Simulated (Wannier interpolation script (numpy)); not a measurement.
# Spin Hall conductivity of Mo by two programs

Mo, cubic, space group Im3̄m (No. 229); a = 3.147 Å. The same cell went through two programs with PBE and spin–orbit coupling: the unnamed code with PAW potentials and a cutoff of 420 eV, Quantum ESPRESSO with norm-conserving potentials and 925 eV (self-consistent meshes 9 × 9 × 9 and 12 × 12 × 12). Both sets of Wannier functions (6 × 6 × 6 k-points) were summed by one script, so the plot compares the states and their Wannier functions, not the sum. The component σ^z_xy gives the flow along x of spin along z when the field points along y; the unit is (ħ/e) S/cm, and numbers given in ħ/2e are twice as large.

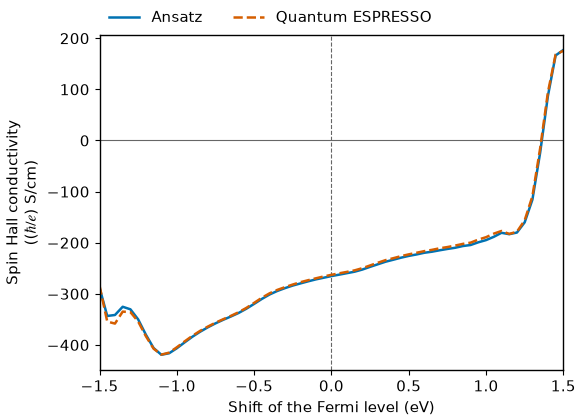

At the Fermi level the spin Hall conductivity σ^z_xy is −265 with the unnamed code and −263 (ħ/e) S/cm with Quantum ESPRESSO. Over the range shown the curves lie at most 17 (ħ/e) S/cm apart, at −1.40 eV, or 4 % of the largest value. Only the intrinsic part is computed, which comes from the bands of the perfect crystal; scattering at impurities adds to it in experiment.

Measured cost of this study's runs, whether or not they are used above (PBE, spin-orbit, Mo, 1 atom), on shared hosts:

| program | run | k-mesh | cutoff | hardware | wall time |
| --- | --- | --- | --- | --- | --- |
| Wannier interpolation script | sums over meshes up to 144×144×144 | 6×6×6 | 420 eV | 2 threads of Arm Neoverse V2 | 56 s |
| Quantum ESPRESSO's pw.x | SCF | 12×12×12 | 925.2 eV | 2 MPI ranks of Arm Neoverse V2 | 28 s |
| Quantum ESPRESSO's pw.x | states at fixed density | 6×6×6 | 925.2 eV | 2 MPI ranks of Arm Neoverse V2 | 1.8 min |
| Wannier interpolation script | sums over meshes up to 144×144×144 | 6×6×6 | 925.2 eV | 2 threads of Arm Neoverse V2 | 51 s |

Each time is that of one step. Some steps read the files of earlier runs, which need not all be listed here.
